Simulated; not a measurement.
# InSb: how the settings move a relaxation

How sensitive is a relaxation of InSb to its settings? A reference run comes first, then one run with altered input.

Computed with an electronic-structure code (reference: DFT, LDA, PAW with the program's default frozen-core files, scalar-relativistic; relaxation of cell and atoms, unless a step's input says otherwise).

1 further run of the same task is left out (set aside as unsound or not needed).

## Step 1: The system as given

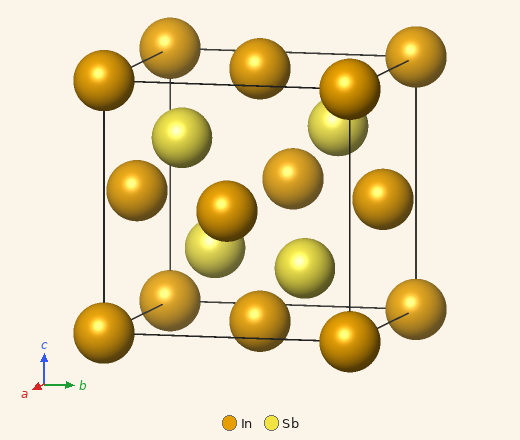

Start, viewed slightly off an axis; indium amber, antimony yellow. Atoms on the faces are drawn again on the opposite ones. The cell drawn here is the conventional one.

Coordinates:

```cif
data_structure
_symmetry_space_group_name_H-M 'F-43m'
_symmetry_Int_Tables_number 216
_cell_length_a 6.4501
_cell_length_b 6.4501
_cell_length_c 6.4501
_cell_angle_alpha 90.000
_cell_angle_beta 90.000
_cell_angle_gamma 90.000
_cell_volume 268.35
loop_
_atom_site_label
_atom_site_type_symbol
_atom_site_symmetry_multiplicity
_atom_site_Wyckoff_symbol
_atom_site_fract_x
_atom_site_fract_y
_atom_site_fract_z
_atom_site_occupancy
In1 In 4 a 0.00000 0.00000 0.00000 1
Sb1 Sb 4 c 0.25000 0.25000 0.25000 1
```

## Step 2: Reference

The input, input.yaml:

```yaml
crystal:
  lattice:
    - [0.0, 3.22506589227, 3.22506589227]
    - [3.22506589227, 0.0, 3.22506589227]
    - [3.22506589227, 3.22506589227, 0.0]
  atoms:
    - { symbol: In, position: [0.0, 0.0, 0.0] }
    - { symbol: Sb, position: [0.75, 0.75, 0.75] }
kpoints:
  mp_grid: { grid: [12, 12, 12] }
scf:
  occupations: { method: fermi_dirac, width: 0.05 }
hamiltonian:
  xc: lda
  pseudopotentials: { kind: paw }
relax:
  f_tol: 0.002
  max_steps: 80
  cell: { p_target: 2 }
output:
  forces: true
  stress: true
```

Run with:

```
$ dft run input.yaml --threads 1 --pin off --max-ram 1228MiB --backend cpu --events-out ev --progress --plain --runs-dir out
```

Excerpt of the output:

```text
[...]
Basis set: ecut = 420 eV, 1363 PW (Γ)
[...]
k-points: 72 of 1728 (time reversal used)
[...]
SCF iter   1: F=—  HF=-11793.167129 eV  |F-HF|=—  |Δ(HF+E_count)|=         —  Δρ=7.01e-3  dr2=2.14e-2  ethr=1.77e-3  ⟨swp⟩=6.1  Hψ=7177  notcnv=0
preconditioner: auto → none  [insulator: Δε(μ)=0.393 eV  Ē_g=13.963 eV  σ=0.050 eV  W_gap=0.85  n_scr=14 (ndim 8)  ℏωp=19.2 eV  f_vac=0.109  D(μ)=0.02/eV (n_scr^D=0)  ε∞_Penn≈2.9]
SCF iter   2: F=—  HF=-11793.158979 eV  |F-HF|=—  |Δ(HF+E_count)|=   8.15e-3  Δρ=2.25e-3  dr2=1.38e-3  ethr=7.66e-5  ⟨swp⟩=3.0  Hψ=3162  notcnv=0
[...]
relax step   1: F+E_penalty+E_count = -11793.15897512 eV  Δ(F+E_penalty+E_count) = +0.000e0 eV  max|allowed force component| = 1.850e-16 eV/Å  Δτ_max = 0.0000 Å  P = -0.009 GPa  Ω = 67.088 Å³  (6 SCF iters, dr2 threshold 1.00e-7 eV, accepted)
[...]
Basis set: ecut = 420 eV, 1243 PW (Γ)
[...]
relax step   2: F+E_penalty+E_count = -11793.10627053 eV  Δ(F+E_penalty+E_count) = +5.270e-2 eV  max|allowed force component| = 7.401e-17 eV/Å  Δτ_max = 0.0000 Å  P = +3.960 GPa  Ω = 62.438 Å³  energy of the carried Pulay correction = +7.894e-4 eV  (5 SCF iter
[...]
relax step   3: F+E_penalty+E_count = -11793.14571625 eV  Δ(F+E_penalty+E_count) = -3.945e-2 eV  max|allowed force component| = 8.095e-17 eV/Å  Δτ_max = 0.0000 Å  P = +1.872 GPa  Ω = 64.651 Å³  energy of the carried Pulay correction = +4.068e-4 eV  (5 SCF iter
[...]
relax step   4: F+E_penalty+E_count = -11793.14405211 eV  Δ(F+E_penalty+E_count) = +1.664e-3 eV  max|allowed force component| = 5.089e-17 eV/Å  Δτ_max = 0.0000 Å  P = +1.993 GPa  Ω = 64.511 Å³  energy of the carried Pulay correction = +4.306e-4 eV  (4 SCF iter
[...]
SCF iter   4: F=—  HF=-11793.143598 eV  |F-HF|=—  |Δ(HF+E_count)|=  4.02e-10  Δρ=5.28e-7  dr2=7.21e-11  ethr=9.66e-12  ⟨swp⟩=2.5  Hψ=2250  notcnv=0
SCF iter   5: F=-11793.143598 eV  HF=-11793.143598 eV  |F-HF|=0.00e0  |Δ(HF+E_count)|=  1.82e-12  Δρ=8.74e-8  dr2=1.89e-12  ethr=1.00e-12  ⟨swp⟩=6.3  Hψ=5741  notcnv=0
[...]
relax step   5: F+E_penalty+E_count = -11793.14359840 eV  Δ(F+E_penalty+E_count) = +4.537e-4 eV  max|allowed force component| = 5.089e-17 eV/Å  Δτ_max = 0.0000 Å  P = +1.994 GPa  Ω = 64.511 Å³  stress off target by 5.62e-3 GPa  SCF on the basis re-selected at 
[...]
SCF converged after 5 iterations
Free energy (F): -11793.143598 eV
[...]
E sigma→0 (E₀):  -11793.143481 eV
[...]
Fermi energy:    7.838774 eV
[...]
  P = ⅓ Tr σ = 1.9944 GPa (19.944 kbar)
--- Relaxed structure (4 steps of the walk, 4 accepted, 1 SCFs on fresh bases) ---
[...]
```

Run time: 8.5 s. Hardware: 1 thread of AMD EPYC 9R45 (Zen 5), shared host; peak memory 0.46 GiB.

## Step 3: Changed: starting moments, spin_polarized true

Edit input.yaml of step 2 so:

```diff
@@ -6,4 +6,4 @@
   atoms:
-    - { symbol: In, position: [0.0, 0.0, 0.0] }
-    - { symbol: Sb, position: [0.75, 0.75, 0.75] }
+    - { symbol: In, position: [0.0, 0.0, 0.0], spin: 3.0 }
+    - { symbol: Sb, position: [0.75, 0.75, 0.75], spin: 2.0 }
 kpoints:
@@ -22 +22,3 @@
   stress: true
+magnetization:
+  spin_polarized: true
```

Run with:

```
$ dft run input.yaml --threads 1 --pin off --max-ram 1228MiB --backend cpu --events-out ev --progress --plain --runs-dir out
```

Output:

```text
Engine: dft
Pseudopotentials: kind: paw
Pseudopotential: In, paw, valence charge 13, recommended cutoff 420 eV (normal), In.paw
Pseudopotential: Sb, paw, valence charge 15, recommended cutoff 420 eV (normal), Sb.paw
Functional definition: SPW92
  exchange = slater_x
  correlation = pw_c
Crystal: 2 atoms, lattice volume = 67.088 Å³
Basis set: ecut = 420 eV, 1363 PW (Γ)
Bands: 21, of which v1, the nominal top of the filled ones, is band 14 counted from 1 (13 counted from 0)
Symmetry: 24 space group operations
Space group: F-43m (ITA 216), of the structure as read, at distance tolerance 4.1e-5 Å
Magnetic group: BNS 216.74 (UNI 1576), of the structure as read, at distance tolerance 4.1e-5 Å
k-points: 72 of 1728 (time reversal used)
Non-local potential: In, projectors of the file, l = 0: 2, l = 1: 2, l = 2: 2, l = 3: 2
Non-local potential: Sb, projectors of the file, l = 0: 2, l = 1: 2, l = 2: 2, l = 3: 2
PAW form: soft (Blöchl's): semilocal exchange-correlation on the pseudo side does not see the compensation charge
PAW frozen core: In, regenerated for the run's functional, and the local potential with it (the file was generated under x = pbe(κ = 0.804, μ = 0.2195149727645171), c = pbe(β = 0.06672455060314922))
PAW frozen core: Sb, regenerated for the run's functional, and the local potential with it (the file was generated under x = pbe(κ = 0.804, μ = 0.2195149727645171), c = pbe(β = 0.06672455060314922))
PAW one-centre angular grid: In, 590 points (default); XC on 64 Gauss nodes
PAW one-centre angular grid: Sb, 590 points (default); XC on 64 Gauss nodes
Initial density: superposition of atomic densities (chi_scale 0.1, normalization cell)
Starting moments: Σ|m| = 5 μB on 2 of 2 sites
Initial wavefunctions: pseudopotential atomic-orbital guess
Functional: x = slater, c = lda
iter 1 solved again at ethr=1.81e-3 eV; its pass at ethr=3.10e-3 eV (dr2=5.08e-1 eV) is discarded
SCF iter   1: F=—  HF=-11791.718794 eV  |F-HF|=—  |Δ(HF+E_count)|=         —  Δρ=1.21e-1 (↑1.21e-1 ↓1.14e-1)  dr2=5.08e-1  dr2_m=8.39e0  M=0.012 μB ∫|m|=0.111 μB  β_m=0.30  ethr=1.81e-3  ⟨swp⟩=1.0  Hψ=21404  notcnv=0
preconditioner: auto → Kerker (q_TF=auto, 2.359 Å⁻¹)  [metal: Δε(μ)=0.009 eV  Ē_g=15.660 eV  σ=0.050 eV  W_gap=0.04  n_scr=14 (ndim 8)  ℏωp=19.2 eV  f_vac=0.012  D(μ)=0.14/eV (n_scr^D=0)]
spin=Collinear: Kerker preconditioning applied to the charge; magnetization (m = ρ↑ − ρ↓) channel mixes plain (no charge-response kernel on spin).
SCF iter   2: F=—  HF=-11792.455202 eV  |F-HF|=—  |Δ(HF+E_count)|=   7.36e-1  Δρ=8.42e-2 (↑8.42e-2 ↓8.13e-2)  dr2=3.03e-1  dr2_m=4.16e0  M=0.003 μB ∫|m|=0.082 μB  β_m=0.30  ethr=1.81e-3  ⟨swp⟩=1.5  Hψ=3521  notcnv=0
SCF iter   3: F=—  HF=-11792.784564 eV  |F-HF|=—  |Δ(HF+E_count)|=   3.29e-1  Δρ=6.04e-2 (↑5.54e-2 ↓6.04e-2)  dr2=3.83e-2  dr2_m=2.06e0  M=0.003 μB ∫|m|=0.056 μB  β_m=0.30  ethr=1.08e-3  ⟨swp⟩=3.0  Hψ=6129  notcnv=0  defer=1
SCF iter   4: F=—  HF=-11792.967826 eV  |F-HF|=—  |Δ(HF+E_count)|=   1.83e-1  Δρ=4.10e-2 (↑4.10e-2 ↓4.05e-2)  dr2=8.17e-3  dr2_m=1.02e0  M=0.002 μB ∫|m|=0.041 μB  β_m=0.30  ethr=1.37e-4  ⟨swp⟩=2.4  Hψ=5785  notcnv=0  defer=109
SCF iter   5: F=—  HF=-11793.063881 eV  |F-HF|=—  |Δ(HF+E_count)|=   9.61e-2  Δρ=2.89e-2 (↑2.89e-2 ↓2.85e-2)  dr2=3.64e-3  dr2_m=5.07e-1  M=0.001 μB ∫|m|=0.030 μB  β_m=0.30  ethr=2.92e-5  ⟨swp⟩=1.6  Hψ=3605  notcnv=0  defer=109
SCF iter   6: F=—  HF=-11793.111906 eV  |F-HF|=—  |Δ(HF+E_count)|=   4.80e-2  Δρ=2.02e-2 (↑2.02e-2 ↓2.02e-2)  dr2=1.30e-4  dr2_m=2.51e-1  M=0.001 μB ∫|m|=0.021 μB  β_m=0.30  ethr=1.30e-5  ⟨swp⟩=2.4  Hψ=4199  notcnv=0  defer=109
Mixer restart at iter 6: flushing history
spin-set hold released at iteration 6 (site moments contracting): the magnetisation degrees of freedom join the quasi-Newton model from the next iteration; the mixer history was flushed
SCF iter   7: F=—  HF=-11793.135661 eV  |F-HF|=—  |Δ(HF+E_count)|=   2.38e-2  Δρ=1.43e-2 (↑1.42e-2 ↓1.43e-2)  dr2=7.81e-5  dr2_m=1.25e-1  M=0.001 μB ∫|m|=0.016 μB  β_m=0.65  ethr=4.64e-7  ⟨swp⟩=2.0  Hψ=4587  notcnv=0  defer=109
SCF iter   8: F=—  HF=-11793.158967 eV  |F-HF|=—  |Δ(HF+E_count)|=   2.33e-2  Δρ=7.17e-5 (↑7.00e-5 ↓7.17e-5)  dr2=6.96e-6  dr2_m=2.20e-6  M=-0.000 μB ∫|m|=0.001 μB  β_m=0.82  ethr=2.79e-7  ⟨swp⟩=2.9  Hψ=5315  notcnv=0  defer=109
SCF iter   9: F=—  HF=-11793.158974 eV  |F-HF|=—  |Δ(HF+E_count)|=   6.95e-6  Δρ=2.61e-5 (↑2.53e-5 ↓2.61e-5)  dr2=2.75e-6  dr2_m=1.19e-7  M=-0.000 μB ∫|m|=0.000 μB  β_m=0.91  ethr=2.49e-8  ⟨swp⟩=1.8  Hψ=3226  notcnv=0  defer=109
SCF iter  10: F=—  HF=-11793.158975 eV  |F-HF|=—  |Δ(HF+E_count)|=   1.43e-6  Δρ=9.56e-6 (↑9.56e-6 ↓9.56e-6)  dr2=6.41e-7  dr2_m=1.02e-9  M=0.000 μB ∫|m|=0.000 μB  β_m=0.96  ethr=9.82e-9  ⟨swp⟩=1.7  Hψ=3121  notcnv=0  defer=109
SCF iter  11: F=—  HF=-11793.158975 eV  |F-HF|=—  |Δ(HF+E_count)|=   1.67e-7  Δρ=2.76e-6 (↑2.76e-6 ↓2.33e-6)  dr2=1.62e-8  dr2_m=4.00e-10  M=-0.000 μB ∫|m|=0.000 μB  β_m=0.89  ethr=3.57e-10  ⟨swp⟩=3.0  Hψ=10347  notcnv=0
SCF iter  12: F=—  HF=-11793.158975 eV  |F-HF|=—  |Δ(HF+E_count)|=   7.40e-9  Δρ=8.94e-7 (↑8.94e-7 ↓7.84e-7)  dr2=1.81e-9  dr2_m=1.09e-10  M=-0.000 μB ∫|m|=0.000 μB  β_m=0.94  ethr=5.79e-11  ⟨swp⟩=3.0  Hψ=7636  notcnv=0
SCF iter  13: F=-11793.158975 eV  HF=-11793.158975 eV  |F-HF|=4.00e-11  |Δ(HF+E_count)|=  7.42e-10  Δρ=1.49e-7 (↑1.47e-7 ↓1.49e-7)  dr2=1.27e-10  dr2_m=4.70e-13  M=0.000 μB ∫|m|=0.000 μB  ethr=6.46e-12  ⟨swp⟩=2.9  Hψ=5904  notcnv=0
WARN: the starting moments were not kept: the SCF closed with an absolute magnetisation of 3.8e-7 μB, where they sum to 5 μB in size (2 sites). That is at most 0.1 of that sum. Measured as dr2_m measures the in/out step, that magnetisation stands 8.4e-15 eV from none, at or under the dr2_threshold of 1.0e-7 eV: it is no larger than a step whose dr2_m would equal this threshold. The system may hold no moment; this SCF shows only that its start led to no more than that. To try another start: raise the starting moments (crystal.atoms[].spin, magnetization.per_species, magnetization.initial_magnetization, or on a non-collinear deck that types none of these the spinor_matrix: blocks that start its atoms; where the total moment is fixed, keep their sum and leave initial_magnetization as it is; typed ones take the place of any that the run laid by itself, positive ones on a crystal's lanthanoids without a Hubbard term where scf.initial_density.shell_occupations: [] is typed) or, if the notice of its spin-set hold's release reads "site moments contracting" or "site moments show no strong build", lengthen the hold (scf.mixing.spin_hold: { on: { confirm: 4 } }). Each may lead to a state that holds a moment. A second SCF, from the converged charge density, with the starting moments and any scf.initial_density.shell_occupations laid on it anew, would have followed, and was not run: the deck does not ask for one (magnetization.retry_lost_moments is false, the default). To let it run, set magnetization.retry_lost_moments: true and run the deck again, where that key's refused combinations let it; where memory then withholds it, that run's warning says so.
SCF 1 converged in 13 iterations: F = -11793.158975 eV  dr2 = 1.27e-10
relax step   1: F+E_penalty+E_count = -11793.15897512 eV  Δ(F+E_penalty+E_count) = +0.000e0 eV  max|allowed force component| = 1.943e-16 eV/Å  Δτ_max = 0.0000 Å  P = -0.009 GPa  Ω = 67.088 Å³  (13 SCF iters, dr2 threshold 1.00e-7 eV, accepted)
[... 19 lines left out ...]
relax step   2: F+E_penalty+E_count = -11793.10627187 eV  Δ(F+E_penalty+E_count) = +5.270e-2 eV  max|allowed force component| = 2.197e-17 eV/Å  Δτ_max = 0.0000 Å  P = +3.960 GPa  Ω = 62.438 Å³  energy of the carried Pulay correction = +7.894e-4 eV  (8 SCF iters, dr2 threshold 2.00e-7 eV, accepted)
[... 15 lines left out ...]
relax step   3: F+E_penalty+E_count = -11793.14571635 eV  Δ(F+E_penalty+E_count) = -3.944e-2 eV  max|allowed force component| = 1.966e-17 eV/Å  Δτ_max = 0.0000 Å  P = +1.872 GPa  Ω = 64.651 Å³  energy of the carried Pulay correction = +4.068e-4 eV  (8 SCF iters, dr2 threshold 2.00e-7 eV, accepted)
[... 13 lines left out ...]
relax step   4: F+E_penalty+E_count = -11793.14405184 eV  Δ(F+E_penalty+E_count) = +1.665e-3 eV  max|allowed force component| = 3.238e-17 eV/Å  Δτ_max = 0.0000 Å  P = +1.993 GPa  Ω = 64.511 Å³  energy of the carried Pulay correction = +4.306e-4 eV  (6 SCF iters, dr2 threshold 4.08e-8 eV, accepted)
[... 13 lines left out ...]
relax step   5: F+E_penalty+E_count = -11793.14359813 eV  Δ(F+E_penalty+E_count) = +4.537e-4 eV  max|allowed force component| = 5.089e-17 eV/Å  Δτ_max = 0.0000 Å  P = +1.994 GPa  Ω = 64.511 Å³  stress off target by 5.60e-3 GPa  SCF on the basis re-selected at this cell (its energy is not comparable with the rows above)  (7 SCF iters)
basis re-selected at this cell: Δ(F+E_penalty+E_count) = +4.537e-4 eV, ΔP = +0.002 GPa vs the last step (what re-selecting the basis moved, of the pressure what is left beyond the Pulay correction that the steps carried, after the strain that the cell walked since its last selection, with what the two solves' SCF thresholds leave and, on support functions, any second-order correction that the steps lacked; it is no measure of the basis error at this ecutwfc). This SCF's stress stands 5.60e-3 GPa from its target on what of the cell is left free (relax.cell.stress_tol is 5.00e-2 GPa) and its largest allowed force component is 5.09e-17 eV/Å (relax.f_tol is 2.00e-3 eV/Å): within both
SCF converged after 7 iterations
Magnetization: -0.0000 μB (14.0000 up, 14.0000 down)
Absolute magnetization: 0.0000 μB (∫|ρ↑−ρ↓|, with the PAW one-centre terms)
Spin contamination: 0.0000 ħ² per cell (⟨S²⟩ above its minimum at these occupations)
Per-site moments (μB) at R_I (Å): [(1.9753339544897635e-9, 1.1371607710932616), (-2.369930303477991e-9, 1.1371607710932616)]
Free energy (F): -11793.143598 eV
Harris-Foulkes:  -11793.143598 eV  (|F-HF|=1.82e-12)
Internal energy: -11793.143364 eV  (E = F + TS)
E sigma→0 (E₀):  -11793.143481 eV
Entropy (-TS):   -0.000235 eV (-0.117 meV/atom)
Fermi energy:    7.838778 eV
--- Per-component energies (eV) ---
  E_band       = -252.724972
  E_kinetic    = 454.358598
  E_local      = -3143.366622  (includes V_loc(G=0)·N_el)
  E_nonlocal   = 737.325086
  E_hartree    = 1349.710731
  E_xc         = -352.012665
  E_vxc        = -199.258721  (∫ρ·V_xc dr)
  E_paw        = -8443.407364  (= ΣΔE_a)
  E_vpaw       = -801.204850  (= ΣTr[D̂ρ^β])
  E_aug_tail   = 0.000023  (compensation charges beyond the density's cutoff)
  E_ewald      = -2396.594510
  E_core_change = 0.843360  (= ΣΔE_core)
  E_smearing   = -0.000235  (= −TS)
  E_closure    = 0.000000  (closes the sum)
  Σ components = -11793.143598   (vs F -11793.143598, Δ=0.00e0)
--- Forces (eV/Å), atoms counted from 1 ---
  atom   1  In    -0.00000000    -0.00000000     0.00000000
  atom   2  Sb     0.00000000     0.00000000    -0.00000000
  max |Σ_I F_I| component: 9.25e-18 eV/Å
--- Stress (GPa, compression-positive) ---
        1.994398      -0.000000      -0.000000
       -0.000000       1.994398       0.000000
       -0.000000       0.000000       1.994398
  P = ⅓ Tr σ = 1.9944 GPa (19.944 kbar)
--- Relaxed structure (4 steps of the walk, 4 accepted, 1 SCFs on fresh bases) ---
  F+E_penalty+E_count = -11793.14359813 eV   max|allowed force component| = 5.089e-17 eV/Å   (the final SCF, on the basis selected at the relaxed cell)
  cell:  # Å, volume = 64.5107 Å³
    - [-3.821529024671696e-34, 3.1832246172246172, 3.1832246172246172]
    - [3.1832246172246172, 1.6305190505265886e-32, 3.1832246172246172]
    - [3.1832246172246172, 3.1832246172246172, 1.1642925095166422e-32]
  atoms:
    - { symbol: In, position: [-5.97175378339834e-35, -1.0450569120947116e-33, -1.1047744499286956e-33] }
    - { symbol: Sb, position: [0.7500000000000001, 0.7500000000000001, 0.7500000000000001] }
```

Run time: 26 s. Hardware: 1 thread of AMD EPYC 9R45 (Zen 5), shared host; peak memory 0.55 GiB.

With the changed spin polarisation the energy stays within 0.5 meV/atom: no moment survives, so both runs end on the same non-magnetic state.

## Step 4: Side by side

```csv
run,ending,energy change,pressure (GPa),gap (eV),force (eV/Å),cycles,time
reference,converged,0,2.0,0.00,0.00,25,8.5 s
"1: starting moments, spin_polarized true",converged,0.0 meV/atom,2.0,0.00,0.00,42,26 s
```

What this shows: With the changed spin polarisation the energy stays within 0.5 meV/atom: no moment survives, so both runs end on the same non-magnetic state. Semilocal functionals close small gaps, so the missing gap need not be the real solid's.
